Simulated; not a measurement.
# GaSb (F-43m): in-plane stress against strain, fitted and tested on a withheld row

The database entry behind the starting cell differs from later determinations by our own check (about 0.4 % long), so it need not match the best structure at ambient conditions.

System: GaSb (F-43m), 1 Ga and 1 Sb in the cell. From the study “GaSb (F-43m): modes against biaxial strain in the (111) plane”.

Method: DFT PBEsol, scalar-relativistic, plane waves, PAW; PAW set soft_1. Settings shared by all rows: cutoff 420 eV, 12×12×12 k-mesh, Gaussian occupations. At strain (%) 3 and 4 the gap on the mesh is under 0.05 eV, where mesh and smearing no longer suit, so these members are left out. Spin-orbit coupling is left out, which can matter for the heavy elements here. The PAW files were made for PBE; the program adapts parts of them to the functional of the run, but their partial waves stay those of PBE, an approximation that was not tested in this session. Only the zone centre was solved, so an instability at another wavevector cannot show here. The k mesh is shifted off Γ, so the gap on the mesh misses a band edge that lies there.

Stress is positive in compression; energies are extrapolated to zero smearing, and E0 is that at rest; members with a gap under 0.05 eV are left out; the edges not held and the atoms are relaxed in each cell; all runs use 12×12×12 k points and Gaussian smearing of 0.015 eV.

The table, with one value held back:

| strain (%) | in-plane stress (GPa) |
| --- | --- |
| -4 | 5.510 |
| -3 | 3.986 |
| -2 | 2.564 |
| -1 | 1.236 |
| 0 | ? |
| 1 | -1.125 |
| 2 | -2.163 |

**Question.** Fit the rows given and predict the in-plane stress at strain = 0 %.

**Law.** Hooke's law makes the stress proportional to the strain at first, and higher-order elasticity bends the line, so a parabola is fitted; stress is positive in compression. In symbols, σ = c0 + c1 x + c2 x², x in %, with in-plane stress in GPa.

**Fit.** Least squares on 6 rows gives c0 = 0.0064, c1 = -1.18138 and c2 = 0.048569.

```csv
strain (%),computed,fit,computed − fit
-4,5.510,5.5090,0.0010
-3,3.986,3.9877,-0.0017
-2,2.564,2.5634,0.0006
-1,1.236,1.2363,-0.0003
1,-1.125,-1.1264,0.0014
2,-2.163,-2.1621,-0.0009
```

The slope at zero strain gives a biaxial modulus of −100 c1 = 118 GPa in the (111) plane.

**Prediction.** At strain = 0 % the law predicts 0.0064 GPa. The computed value is 0.005 GPa, 0.0014 below the prediction. The row lies between fitted rows, so this is an interpolation. The miss is 1.3 times the rms residual of the fit, 0.0011.

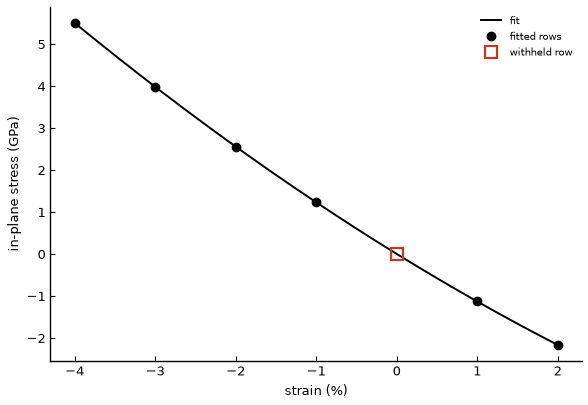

The rows, the fitted law and the withheld row.

Wall times in the study that this comes from, which may hold more runs than are used here (PBEsol, GaSb, 2 atoms, k-mesh 12×12×12, cutoff 420 eV), all on 4 threads of Intel Xeon Platinum 8581C at 2.10GHz (Emerald Rapids), shared host:

| run | runs | wall time |
| --- | --- | --- |
| cell relaxation | 8 | 5.8 to 14 s each |
| DFPT phonons | 7 | 23 to 26 s each |

[Logs are printed without paths, hosts, clocks, repeated set-up lines and the standing remarks that a program may print on its own settings, such as how far it seeks lower states.]

[Hosts, paths, dates, database ids (printed as entryN), source tags and the programs' standing remarks are cut or masked in the printed files.]
